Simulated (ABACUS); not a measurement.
Run report: CrBr2, band-structure run (part 1 of 2)

CrBr2 (3 atoms in the cell), computed with Kohn-Sham DFT of a periodic cell, LDA, GBRV ultrasoft 1.5 LDA, spin-polarised (ABACUS 3.10.1).

The structure derives from a Materials Project entry.

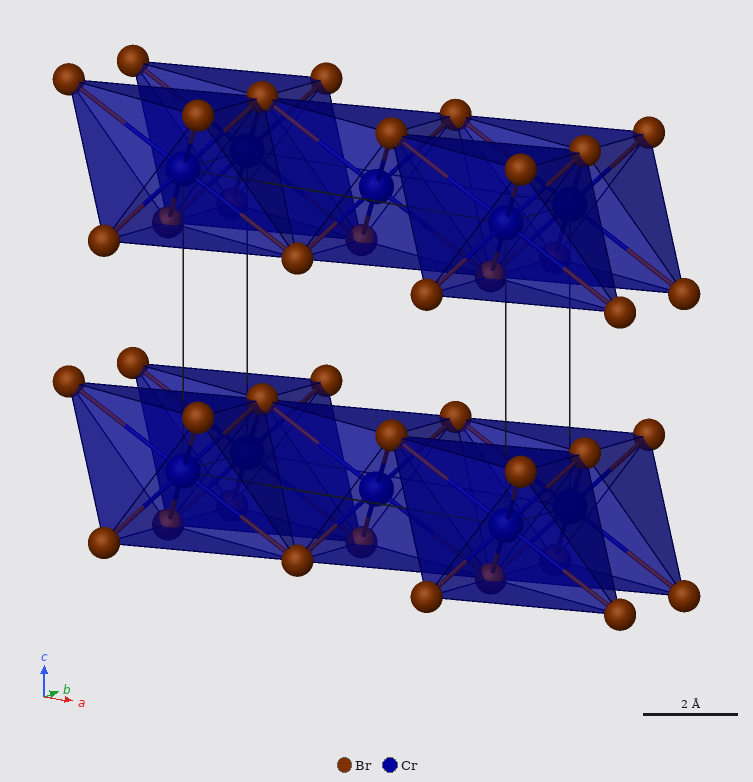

Figure 1. The input geometry (polyhedral view of the cell 2 times as large as that of the calculation, set on its symmetry axes, seen slightly off an axis; polyhedra are completed across the faces of the cell). An atom can appear more than once, as a periodic image.

**The input**
```python
"""ABACUS run from a structure file: ASE reads it, the script writes STRU, KPT and INPUT."""
import re
import subprocess
import spglib
from ase import Atoms
from ase.io import read
from ase.units import Bohr

atoms = read("CrBr2.cif")
cell, frac, numbers = spglib.standardize_cell((atoms.cell[:], atoms.get_scaled_positions(), atoms.numbers), to_primitive=True, symprec=1e-4)
atoms = Atoms(numbers=numbers, cell=cell, scaled_positions=frac, pbc=True)  # the primitive cell
atoms = atoms[(-atoms.numbers).argsort(kind="stable")]  # ABACUS lists atoms element by element
pseudo = {'Br': 'br_lda_v1.4.uspp.F.UPF', 'Cr': 'cr_lda_v1.5.uspp.F.UPF'}
orbital = {}
magmoms = [0.0, 0.0, 3.0]
kmesh = [6, 6, 3]
params = {
    'suffix': 'CrBr2',
    'calculation': 'scf',
    'basis_type': 'pw',
    'pseudo_dir': './',
    'symmetry': 1,
    'dft_functional': 'pz',
    'ecutwfc': 40,
    'pseudo_rcut': 10,
    'nspin': 2,
    'nbands': 26,
    'ks_solver': 'dav',
    'smearing_method': 'fd',
    'smearing_sigma': 0.00367493,
    'scf_thr': 1e-08,
    'scf_nmax': 100,
    'mixing_type': 'broyden',
    'mixing_beta': 0.4,
    'cal_force': 1,
    'cal_stress': 1,
    'ecutrho': 320,
    'out_chg': 1,
    'kpar': 4,
}

symbols = atoms.get_chemical_symbols()
elements = list(dict.fromkeys(symbols))
lines = ["ATOMIC_SPECIES"] + [f"{e} {atoms.get_masses()[symbols.index(e)]:.4f} {pseudo[e]}" for e in elements]
if orbital:
    lines += ["", "NUMERICAL_ORBITAL"] + [orbital[e] for e in elements]
lines += ["", "LATTICE_CONSTANT", f"{1 / Bohr:.10f}", "", "LATTICE_VECTORS"]
lines += [" ".join(f"{x:.10f}" for x in v) for v in atoms.cell]
lines += ["", "ATOMIC_POSITIONS", "Direct"]
for e in elements:
    lines += ["", e, "0.0", str(symbols.count(e))]
    for i, p in enumerate(atoms.get_scaled_positions(wrap=False)):
        if symbols[i] == e:
            mag = "" if magmoms is None else " mag " + " ".join(str(x) for x in (magmoms[i] if isinstance(magmoms[i], list) else [magmoms[i]]))
            lines.append(" ".join(f"{x:.10f}" for x in p) + " 1 1 1" + mag)
open("STRU", "w").write("\n".join(lines) + "\n")
open("KPT", "w").write("K_POINTS\n0\nGamma\n%d %d %d 0 0 0\n" % tuple(kmesh))
open("INPUT", "w").write("INPUT_PARAMETERS\n" + "".join(f"{k:<20s}{v}\n" for k, v in params.items()))

done = subprocess.run(['mpirun', '-np', '4', 'abacus'])
if done.returncode:
    raise SystemExit(done.returncode)
log = open("OUT.CrBr2/running_scf.log").read()
print("final energy (eV):", re.findall(r"FINAL_ETOT_IS (\S+)", log))
```

**File CrBr2.cif**
```
data_CrBr2
_cell_length_a 7.48933800
_cell_length_b 3.66211000
_cell_length_c 6.50667075
_cell_angle_alpha 90.00000000
_cell_angle_beta 96.41378210
_cell_angle_gamma 90.00000000
_space_group_name_H-M_alt 'C2/m'
_space_group_name_Hall '-C 2y'
_space_group_IT_number 12
loop_
_space_group_symop_operation_xyz
'x,y,z'
'-x,-y,-z'
'-x,y,-z'
'x,-y,z'
'x+1/2,y+1/2,z'
'-x+1/2,-y+1/2,-z'
'-x+1/2,y+1/2,-z'
'x+1/2,-y+1/2,z'
loop_
_atom_site_label
_atom_site_type_symbol
_atom_site_symmetry_multiplicity
_atom_site_Wyckoff_symbol
_atom_site_fract_x
_atom_site_fract_y
_atom_site_fract_z
_atom_site_occupancy
Br1 Br 4 i 0.8542260000 0.5000000000 0.7667720000 1
Cr1 Cr 2 a 0.0000000000 0.0000000000 0.0000000000 1
```

**File INPUT**
```
INPUT_PARAMETERS
suffix              CrBr2
calculation         scf
basis_type          pw
pseudo_dir          ./
symmetry            1
dft_functional      pz
ecutwfc             40
pseudo_rcut         10
nspin               2
nbands              26
ks_solver           dav
smearing_method     fd
smearing_sigma      0.00367493
scf_thr             1e-08
scf_nmax            100
mixing_type         broyden
mixing_beta         0.4
cal_force           1
cal_stress          1
ecutrho             320
out_chg             1
kpar                4
```

**File STRU**
```
ATOMIC_SPECIES
Br 79.9040 br_lda_v1.4.uspp.F.UPF
Cr 51.9961 cr_lda_v1.5.uspp.F.UPF

LATTICE_CONSTANT
1.8897261258

LATTICE_VECTORS
3.7446690000 -1.8310550000 0.0000000000
3.7446690000 1.8310550000 0.0000000000
-0.7268469999 0.0000000000 6.4659460010

ATOMIC_POSITIONS
Direct

Br
0.0
2
0.3542260000 0.3542260000 0.7667720000 1 1 1 mag 0.0
0.6457740000 0.6457740000 0.2332280000 1 1 1 mag 0.0

Cr
0.0
1
0.0000000000 0.0000000000 0.0000000000 1 1 1 mag 3.0
```

**File KPT**
```
K_POINTS
0
Gamma
6 6 3 0 0 0
```

Launched with:
```bash
OMP_NUM_THREADS=1 python run_abacus.py > log
```

**Output**
```
ABACUS v3.10.1

               Atomic-orbital Based Ab-initio Computation at UStc

 ------------------------------------------------------------------------------------

 READING GENERAL INFORMATION
                           global_out_dir = OUT.CrBr2/
                           global_in_card = INPUT
                               pseudo_dir = ./
                              orbital_dir =
                                    DSIZE = 4
                                    GSIZE = 1

 READING UNITCELL INFORMATION
                                    ntype = 2
                  lattice constant (Bohr) = 1.88973
              lattice constant (Angstrom) = 1

 READING ATOM TYPE 1
                               atom label = Br
                      L=0, number of zeta = 1
                      L=1, number of zeta = 1
                      L=2, number of zeta = 1
             number of atom for this type = 2
               magnetization of element 1 = 0

 READING ATOM TYPE 2
                               atom label = Cr
                      L=0, number of zeta = 1
                      L=1, number of zeta = 1
                      L=2, number of zeta = 1
             number of atom for this type = 1
               magnetization of element 2 = 3

                        TOTAL ATOM NUMBER = 3
DIRECT COORDINATES
    atom                   x                   y                   z     mag                  vx                  vy                  vz
taud_Br1            0.3542260000        0.3542260000        0.7667720000  0.0000        0.0000000000        0.0000000000        0.0000000000
taud_Br2            0.6457740000        0.6457740000        0.2332280000  0.0000        0.0000000000        0.0000000000        0.0000000000
taud_Cr1            0.0000000000        0.0000000000        0.0000000000  3.0000        0.0000000000        0.0000000000        0.0000000000

                          Volume (Bohr^3) = 598.375
                             Volume (A^3) = 88.6699

 Lattice vectors: (Cartesian coordinate: in unit of a_0)
             +3.74467            -1.83106                  +0
             +3.74467            +1.83106                  +0
            -0.726847                  +0            +6.46595
 Reciprocal vectors: (Cartesian coordinate: in unit of 2 pi/a_0)
            +0.133523           -0.273067          +0.0150095
            +0.133523           +0.273067          +0.0150095
                   -0                  -0           +0.154656
 The esolver type has been set to : ksdft_pw

                PAO radial cut off (Bohr) = 10

 Read in pseudopotential file is br_lda_v1.4.uspp.F.UPF
                     pseudopotential type = US
          exchange-correlation functional = PZ
                 nonlocal core correction = 1
                        valence electrons = 7
                                     lmax = 2
                           number of zeta = 2
                     number of projectors = 6
                           L of projector = 0
                           L of projector = 0
                           L of projector = 1
                           L of projector = 1
                           L of projector = 2
                           L of projector = 2
                PAO radial cut off (Bohr) = 10

 Read in pseudopotential file is cr_lda_v1.5.uspp.F.UPF
                     pseudopotential type = US
          exchange-correlation functional = PZ
                 nonlocal core correction = 1
                        valence electrons = 14
                                     lmax = 2
                           number of zeta = 4
                     number of projectors = 6
                           L of projector = 0
                           L of projector = 0
                           L of projector = 1
                           L of projector = 1
                           L of projector = 2
                           L of projector = 2
     initial pseudo atomic orbital number = 18
 The readin total magnetization is 3

 SETUP THE ELECTRONS NUMBER
            electron number of element Br = 7
      total electron number of element Br = 14
            electron number of element Cr = 14
      total electron number of element Cr = 14
            AUTOSET number of electrons:  = 28
                           occupied bands = 14
                                   NBANDS = 26
                                   NLOCAL = 27

%%%%%%%%%%%%%%%%%%%%%%%%%%%%%%%%%%%%%%%%%%%%%%%%%%%%%%%%%%%%%%%%%%%%%%%%%%%%%%%%%%%%%%%%%%%%%%%%%%%%%%%%%%
 Warning: the number of valence electrons in pseudopotential > 6 for Cr: [Ar] 3d5 4s1
 Pseudopotentials with additional electrons can yield (more) accurate outcomes, but may be less efficient.
 If you're confident that your chosen pseudopotential is appropriate, you can safely ignore this warning.
%%%%%%%%%%%%%%%%%%%%%%%%%%%%%%%%%%%%%%%%%%%%%%%%%%%%%%%%%%%%%%%%%%%%%%%%%%%%%%%%%%%%%%%%%%%%%%%%%%%%%%%%%%

 SETUP THE PLANE WAVE BASIS
 energy cutoff for charge/potential (unit:Ry) = 160
            fft grid for charge/potential = [ 32, 32, 50 ]
                        fft grid division = [ 1, 1, 1 ]
        big fft grid for charge/potential = [ 45, 45, 72 ]
                                     nbxx = 145800
                                     nrxx = 51200

 SETUP PLANE WAVES FOR CHARGE/POTENTIAL
                    number of plane waves = 20441
                         number of sticks = 617

 PARALLEL PW FOR CHARGE/POTENTIAL
     PROC   COLUMNS(POT)             PW
        1            617          20441
 --------------- sum -------------------
        1            617          20441
                            number of |g| = 5389
                                  max |g| = 14.4704
                                  min |g| = 0

 energy cutoff for dense charge/potential (unit:Ry) = 320
      fft grid for dense charge/potential = [ 45, 45, 72 ]
                                     nrxx = 145800

 SETUP PLANE WAVES FOR dense CHARGE/POTENTIAL
                    number of plane waves = 57901
                         number of sticks = 1247

 PARALLEL PW FOR dense CHARGE/POTENTIAL
     PROC   COLUMNS(POT)             PW
        1           1247          57901
 --------------- sum -------------------
        1           1247          57901
                            number of |g| = 15033
                                  max |g| = 28.9437
                                  min |g| = 0

----------- Double Check Mixing Parameters Begin ------------
mixing_type: broyden
mixing_beta: 0.4
mixing_gg0: 1
mixing_gg0_min: 0.1
mixing_beta_mag: 1.6
mixing_gg0_mag: 0
mixing_ndim: 8
----------- Double Check Mixing Parameters End ------------

 LATTICE VECTORS: (CARTESIAN COORDINATE: IN UNIT OF A0)
             +3.74467            -1.83106                  +0
             +3.74467            +1.83106                  +0
            -0.726847                  +0            +6.46595
                       right hand lattice = 1
                                   NORM_A = 4.16837
                                   NORM_B = 4.16837
                                   NORM_C = 6.50667
                           ALPHA (DEGREE) = 95.7595
                           BETA  (DEGREE) = 95.7595
                           GAMMA (DEGREE) = 52.1151

 The lattice vectors have been changed (STRU_SIMPLE.cif)

(for optimal symmetric configuration:)
                             BRAVAIS TYPE = 13
                     BRAVAIS LATTICE NAME = 13. Monoclinic A (base-center)
                                    ibrav = 13
                                    IBRAV = 13
                                  BRAVAIS = BASE CENTERED MONOLINIC CELL
                       LATTICE CONSTANT A = 7.48934
                                B/A RATIO = 0.488976
                                C/A RATIO = 1.24928
                                COS(BETA) = -0.722777
Original cell was already a primitive cell.
                        ROTATION MATRICES = 4
              PURE POINT GROUP OPERATIONS = 4
                   SPACE GROUP OPERATIONS = 4
                                       C2 = 1
                                       C3 = 0
                                       C4 = 0
                                       C6 = 0
                                       S1 = 1
                                       S3 = 0
                                       S4 = 0
                                       S6 = 0
                              POINT GROUP = C_2h
                                       C2 = 1
                                       C3 = 0
                                       C4 = 0
                                       C6 = 0
                                       S1 = 1
                                       S3 = 0
                                       S4 = 0
                                       S6 = 0
               POINT GROUP IN SPACE GROUP = C_2h

 SETUP K-POINTS
                                    nspin = 2
                   Input type of k points = Monkhorst-Pack(Gamma)
                                   nkstot = 108
                       right hand lattice = 1
(for reciprocal lattice: )
                             BRAVAIS TYPE = 13
                     BRAVAIS LATTICE NAME = 13. Monoclinic A (base-center)
                                    ibrav = 13
                       right hand lattice = 1
(for k-lattice: )
                             BRAVAIS TYPE = 13
                     BRAVAIS LATTICE NAME = 13. Monoclinic A (base-center)
                                    ibrav = 13
                       right hand lattice = 1
                        ROTATION MATRICES = 4
                               nkstot_ibz = 34
K-POINTS REDUCTION ACCORDING TO SYMMETRY
     IBZ    DIRECT_X    DIRECT_Y    DIRECT_Z  WEIGHT  ibz2bz
       1  0.00000000  0.00000000  0.00000000  0.0093       0
       2  0.16666667  0.00000000  0.00000000  0.0370       1
       3  0.33333333  0.00000000  0.00000000  0.0370       2
       4  0.50000000  0.00000000  0.00000000  0.0185       3
       5  0.16666667  0.16666667  0.00000000  0.0185       7
       6  0.33333333  0.16666667  0.00000000  0.0370       8
       7  0.50000000  0.16666667  0.00000000  0.0370       9
       8 -0.16666667  0.33333333  0.00000000  0.0370      10
       9 -0.16666667  0.16666667  0.00000000  0.0185      11
      10  0.33333333  0.33333333  0.00000000  0.0185      14
      11  0.50000000  0.33333333  0.00000000  0.0370      15
      12 -0.33333333  0.33333333  0.00000000  0.0185      16
      13  0.50000000  0.50000000  0.00000000  0.0093      21
      14  0.00000000  0.00000000  0.33333333  0.0185      36
      15  0.16666667  0.00000000  0.33333333  0.0370      37
      16  0.33333333  0.00000000  0.33333333  0.0370      38
      17  0.50000000  0.00000000  0.33333333  0.0370      39
      18 -0.33333333  0.00000000  0.33333333  0.0370      40
      19 -0.16666667  0.00000000  0.33333333  0.0370      41
      20  0.16666667  0.16666667  0.33333333  0.0185      43
      21  0.33333333  0.16666667  0.33333333  0.0370      44
      22  0.50000000  0.16666667  0.33333333  0.0370      45
      23 -0.33333333  0.16666667  0.33333333  0.0370      46
      24 -0.16666667  0.16666667  0.33333333  0.0370      47
      25  0.33333333  0.33333333  0.33333333  0.0185      50
      26  0.50000000  0.33333333  0.33333333  0.0370      51
      27 -0.33333333  0.33333333  0.33333333  0.0370      52
      28 -0.16666667  0.33333333  0.33333333  0.0370      53
      29  0.50000000  0.50000000  0.33333333  0.0185      57
      30  0.50000000  0.33333333 -0.33333333  0.0370      58
[... 4 further k points ...]

                               nkstot now = 34
[... K-POINTS DIRECT COORDINATES: 34 rows ...]

           k-point number in this process = 9
       minimum distributed K point number = 8
[... stars of the k points ...]
                             nks(nspin=2) = 18
                          nkstot(nspin=2) = 68

[... K-POINTS CARTESIAN COORDINATES: 18 rows ...]

[... K-POINTS DIRECT COORDINATES: 18 rows ...]

 SETUP PLANE WAVES FOR WAVE FUNCTIONS
     energy cutoff for wavefunc (unit:Ry) = 40
              fft grid for wave functions = [ 32, 32, 50 ]
                    number of plane waves = 3245
                         number of sticks = 185

 PARALLEL PW FOR WAVE FUNCTIONS
     PROC   COLUMNS(POT)             PW
        1            185           3245
 --------------- sum -------------------
        1            185           3245

 SETUP NONLOCAL PSEUDOPOTENTIALS IN PLANE WAVE BASIS
 Br non-local projectors:
 projector 1 L=0
 projector 2 L=0
 projector 3 L=1
 projector 4 L=1
 projector 5 L=2
 projector 6 L=2
 Cr non-local projectors:
 projector 1 L=0
 projector 2 L=0
 projector 3 L=1
 projector 4 L=1
 projector 5 L=2
 projector 6 L=2
      TOTAL NUMBER OF NONLOCAL PROJECTORS = 54

 Init Non-Local PseudoPotential table :
 Init Non-Local-Pseudopotential done.

                                     npwx = 2568

 Make real space PAO into reciprocal space.
       max mesh points in Pseudopotential = 701
     dq(describe PAO in reciprocal space) = 0.01
                                    max q = 763

 number of pseudo atomic orbitals for Br is 2
WARNING: norm of atomic wavefunction # 2 of atomic type Br is 0.999998, renormalized

 number of pseudo atomic orbitals for Cr is 4
WARNING: norm of atomic wavefunction # 3 of atomic type Cr is 0.999996, renormalized

 -------------------------------------------
 SELF-CONSISTENT
 -------------------------------------------
                                 init_chg = atomic
```
